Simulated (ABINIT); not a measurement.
# Band structure of NbAgO₃

NbAgO₃ (space group Pm3̄m, No. 221), a = 4.024 Å. These bands were computed with LDA in ABINIT (a plane-wave cutoff of 1061 eV). Dots are the computed points. Zero is the top of the valence band.

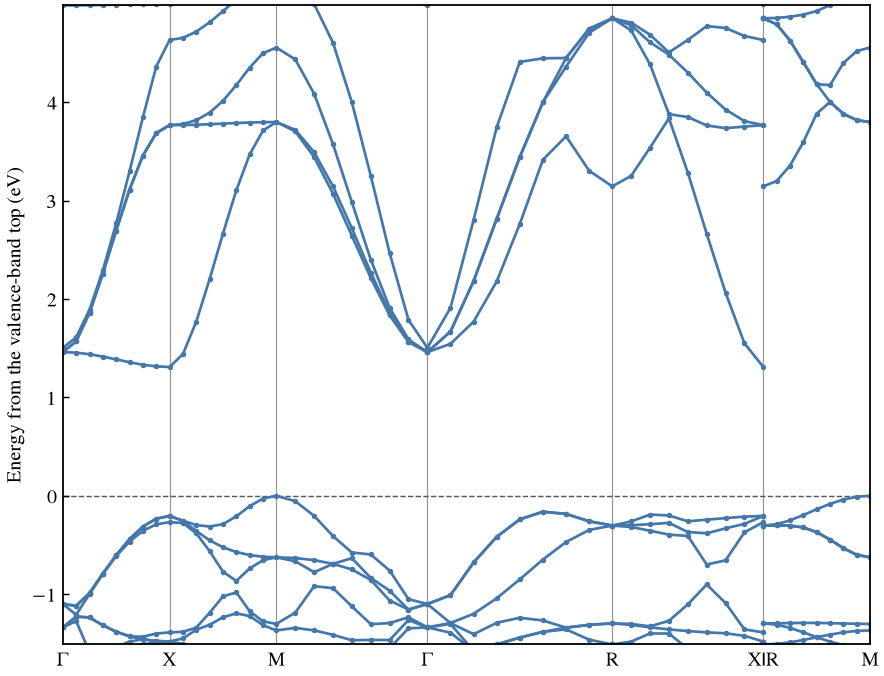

Along this path the valence-band top lies at M and the conduction-band bottom at X. That makes an indirect gap of 1.31 eV. Vertical transitions start at 1.51 eV, at X. Gaps from LDA tend to fall short of measured ones, often by a third or more. The run leaves out spin–orbit coupling, which splits some of these bands by up to a few tenths of an eV. The structure is taken as given: this run doesn't tell whether it is the form that the compound takes at room conditions.

| point | highest filled (eV) | lowest empty (eV) | difference (eV) |
| --- | --- | --- | --- |
| Γ | −1.10 | 1.46 | 2.56 |
| X | −0.20 | 1.31 | 1.51 |
| M | 0.00 | 3.80 | 3.80 |
| R | −0.30 | 3.14 | 3.45 |

Measured cost of this study's runs, whether or not they are used above (ABINIT, LDA, NbAgO3, 5 atoms, cutoff 39 Ha), all on 4 MPI ranks of Arm Neoverse V2, shared host:

| run | k-mesh | wall time |
| --- | --- | --- |
| SCF | 6×6×6 | 40 s |
| bands | – | 46 s |

Each time is that of one step. Some steps read the files of earlier runs, which need not all be listed here.
